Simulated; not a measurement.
## Single-point calculation, with input and output: ScCu

The run: single-point calculation of ScCu (Pm-3m, 2 atoms in the cell). Method and program: DFT PBEsol, scalar-relativistic, plane waves, PAW, no spin polarisation.

The structure derives from an entry of the Crystallography Open Database.

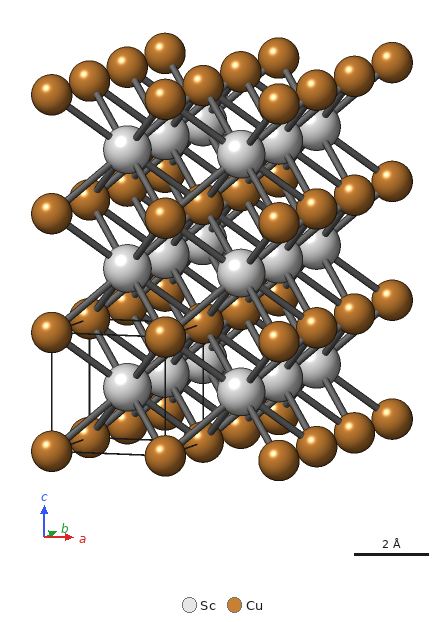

Figure 1. The structure (ball-and-stick view of the cell of the calculation, repeated 2 × 3 × 3, seen slightly off an axis). An atom can appear more than once, as a periodic image.

### Input
```yaml
crystal:
  lattice:
    - [3.256, 0.0, 0.0]
    - [0.0, 3.256, 0.0]
    - [0.0, 0.0, 3.256]
  atoms:
    - { symbol: Sc, position: [0.5, 0.5, 0.5] }
    - { symbol: Cu, position: [0.0, 0.0, 0.0] }
basis:
  ecutwfc: 420
kpoints:
  mp_grid: { grid: [6, 6, 6] }
hamiltonian:
  xc: pbesol
scf:
  occupations: { method: gaussian, width: 0.1 }
output:
  forces: true
  stress: true
  eigenvalues: true
```

Run as:
```bash
dft run input.yaml --threads 1 --pin off --max-ram 2560MiB --backend cpu --events-out ev --progress --plain --runs-dir out
```

### Log
```
Engine: dft, aarch64-unknown-linux-gnu
Pseudopotentials: kind: paw
Pseudopotential: Sc, paw, valence charge 11, recommended cutoff 420 eV (normal), Sc.paw
Pseudopotential: Cu, paw, valence charge 19, recommended cutoff 420 eV (normal), Cu.paw
Functional definition: PBEsol
  exchange = pbesol_x
  correlation = pbesol_c
Crystal: 2 atoms, lattice volume = 34.519 Å³
Basis set: ecut = 420 eV, 691 PW (Γ), exchange–correlation on 48×48×48 points (8 copies of the dense FFT grid, shifted against one another)
Bands: 19, of which v1, the nominal top of the filled ones, is band 15 counted from 1 (14 counted from 0)
Symmetry: 48 space group operations
Space group: Pm-3m (ITA 221), of the structure as read, at distance tolerance 3.3e-5 Å
k-points: 20 of 216
Non-local potential: Sc, projectors of the file, l = 0: 3, l = 1: 2, l = 2: 3, l = 3: 1
Non-local potential: Cu, projectors of the file, l = 0: 3, l = 1: 2, l = 2: 3, l = 3: 1
PAW form: soft (Blöchl's): semilocal exchange-correlation on the pseudo side does not see the compensation charge
PAW frozen core: Sc, regenerated for the run's functional, and the local potential with it (the file was generated under x = pbe(κ = 0.804, μ = 0.2195149727645171), c = pbe(β = 0.06672455060314922))
PAW frozen core: Cu, regenerated for the run's functional, and the local potential with it (the file was generated under x = pbe(κ = 0.804, μ = 0.2195149727645171), c = pbe(β = 0.06672455060314922))
PAW one-centre angular grid: Sc, 590 points (default); XC on 64 Gauss nodes
PAW one-centre angular grid: Cu, 590 points (default); XC on 64 Gauss nodes
Initial density: superposition of atomic densities (neutral atoms: chi_scale 0, normalization atom), corrected by the library's trained network
Initial wavefunctions: pseudopotential atomic-orbital guess
Functional: x = pbesol(κ = 0.804, μ = 0.12345679012345678), c = pbesol(β = 0.046)
SCF iter   1: F=—  HF=-8700.661199 eV  |F-HF|=—  |Δ(HF+E_count)|=         —  Δρ=1.22e-2  dr2=2.96e-2  ethr=1.77e-3  ⟨swp⟩=3.5  Hψ=1449  notcnv=0
preconditioner: auto → none  [insulator: Δε(μ)=0.196 eV  Ē_g=12.314 eV  σ=0.100 eV  W_gap=0.80  n_scr=6 (ndim 8)  ℏωp=28.3 eV  f_vac=0.000  D(μ)=1.01/eV (n_scr^D=6)  ε∞_Penn≈6.3]
SCF iter   2: F=—  HF=-8700.655257 eV  |F-HF|=—  |Δ(HF+E_count)|=   5.94e-3  Δρ=2.59e-3  dr2=1.28e-3  ethr=9.87e-5  ⟨swp⟩=2.0  Hψ=743  notcnv=0  defer=4
SCF iter   3: F=—  HF=-8700.654762 eV  |F-HF|=—  |Δ(HF+E_count)|=   4.95e-4  Δρ=7.39e-4  dr2=1.03e-4  ethr=4.28e-6  ⟨swp⟩=2.5  Hψ=623  notcnv=0  defer=4
SCF iter   4: F=—  HF=-8700.654776 eV  |F-HF|=—  |Δ(HF+E_count)|=   1.40e-5  Δρ=1.23e-4  dr2=2.69e-6  ethr=3.42e-7  ⟨swp⟩=1.1  Hψ=379  notcnv=0  defer=4
SCF iter   5: F=—  HF=-8700.654782 eV  |F-HF|=—  |Δ(HF+E_count)|=   5.70e-6  Δρ=1.05e-5  dr2=1.49e-8  ethr=8.97e-9  ⟨swp⟩=2.0  Hψ=568  notcnv=0  defer=4
SCF iter   6: F=-8700.654782 eV  HF=-8700.654782 eV  |F-HF|=6.31e-10  |Δ(HF+E_count)|=   1.09e-8  Δρ=1.55e-6  dr2=5.02e-10  ethr=4.95e-11  ⟨swp⟩=3.0  Hψ=1231  notcnv=0
SCF 1 converged in 6 iterations: F = -8700.654782 eV  dr2 = 5.02e-10
  greatest PAW one-centre occupation: 1.000 electrons in one spin orbital (limit 2), on the Cu atom at site 1 (counted from 0), in its partial waves of l = 0
```

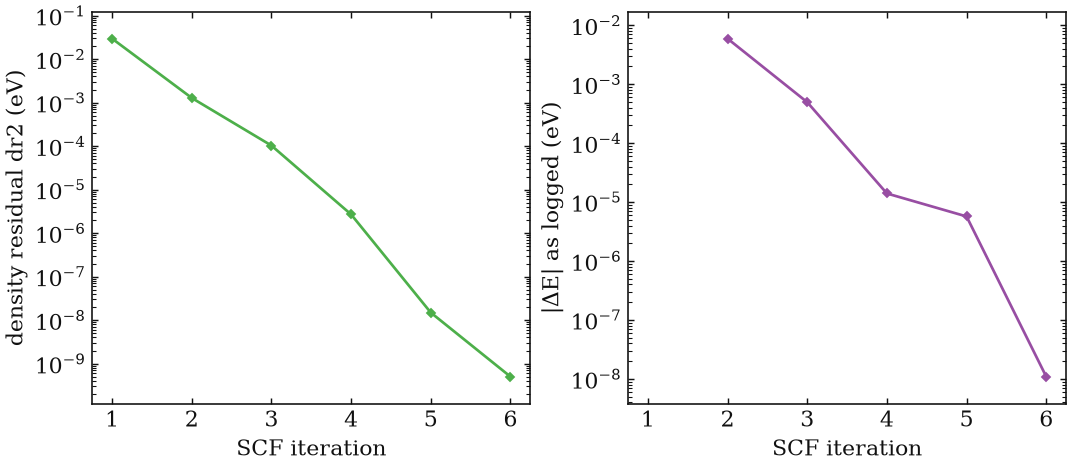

Figure 2. Convergence of the self-consistent field: density residual dr2 and size of the energy change against the SCF iteration. The residual falls at every step.

```
SCF converged after 6 iterations
Free energy (F): -8700.654782 eV
Harris-Foulkes:  -8700.654782 eV  (|F-HF|=6.31e-10)
Internal energy: -8700.650393 eV  (E = F + TS)
E sigma→0 (E₀):  -8700.652587 eV
Entropy (-TS):   -0.004388 eV (-2.194 meV/atom)
Fermi energy:    12.446453 eV
--- Per-component energies (eV) ---
  E_band       = -580.416817
  E_kinetic    = 560.592584
  E_local      = -5630.645328  (includes V_loc(G=0)·N_el)
  E_nonlocal   = 470.640166
  E_hartree    = 2411.291097
  E_xc         = -192.623435
  E_vxc        = -244.267709  (∫ρ·V_xc dr)
  E_paw        = -2554.957809  (= ΣΔE_a)
  E_vpaw       = -559.316998  (= ΣTr[D̂ρ^β])
  E_aug_tail   = 0.000222  (compensation charges beyond the density's cutoff)
  E_ewald      = -3765.283118
  E_core_change = 0.335227  (= ΣΔE_core)
  E_smearing   = -0.004388  (= −TS)
  E_closure    = 0.000000  (closes the sum)
  Σ components = -8700.654782   (vs F -8700.654782, Δ=0.00e0)
--- Forces (eV/Å), atoms counted from 1 ---
  atom   1  Sc     0.00000000    -0.00000000     0.00000000
  atom   2  Cu    -0.00000000     0.00000000     0.00000000
  max |Σ_I F_I| component: 3.08e-29 eV/Å
--- Stress (GPa, compression-positive) ---
       -3.758133       0.000000       0.000000
        0.000000      -3.758133      -0.000000
        0.000000       0.000000      -3.758133
  P = ⅓ Tr σ = -3.7581 GPa (-37.581 kbar)
--- Band table (eV; the first three rows and the last of 20) ---
  k-point 0: bands = ["-100.1295", "-57.6387", "-57.6387", "-57.6387", "-36.9447", "-15.5519", "-15.5519", "-15.5519", "5.3842", "8.7062", "8.7062", "9.5656", "9.5656", "9.5656", "13.0489", "13.0489", "15.7097", "15.7097", "15.7097"]
  k-point 1: bands = ["-100.1295", "-57.6393", "-57.6386", "-57.6386", "-36.9391", "-15.6122", "-15.5470", "-15.5470", "5.8306", "8.8030", "8.8209", "9.5363", "9.5363", "9.5903", "12.9529", "12.9966", "15.0821", "15.0821", "15.6869"]
  k-point 2: bands = ["-100.1294", "-57.6405", "-57.6385", "-57.6385", "-36.9280", "-15.7310", "-15.5371", "-15.5371", "7.0506", "9.0111", "9.0468", "9.4801", "9.4801", "9.6406", "11.8449", "12.8775", "14.2425", "14.2425", "15.6402"]
  k-point 19: bands = ["-100.1292", "-57.6407", "-57.6407", "-57.6407", "-36.8810", "-15.7263", "-15.7263", "-15.7263", "9.0927", "9.0927", "9.0927", "9.9220", "9.9220", "11.0585", "11.0585", "11.0585", "15.5443", "16.4339", "16.4339"]
```

### Summary

```csv
quantity,value
outcome,converged
space group (tolerance 0.01 Å),Pm-3m (221)
electrons treated,30
free energy,−8700.6548 eV
Fermi energy,12.446 eV
gap on the k-point mesh,none (metallic)
pressure,−3.76 GPa
largest force (length of the vector),under 0.001 eV/Å
hardware,"1 thread of Arm Neoverse V1, 24 GiB of memory available, shared host"
wall time,1.1 s
peak memory,0.29 GiB
```
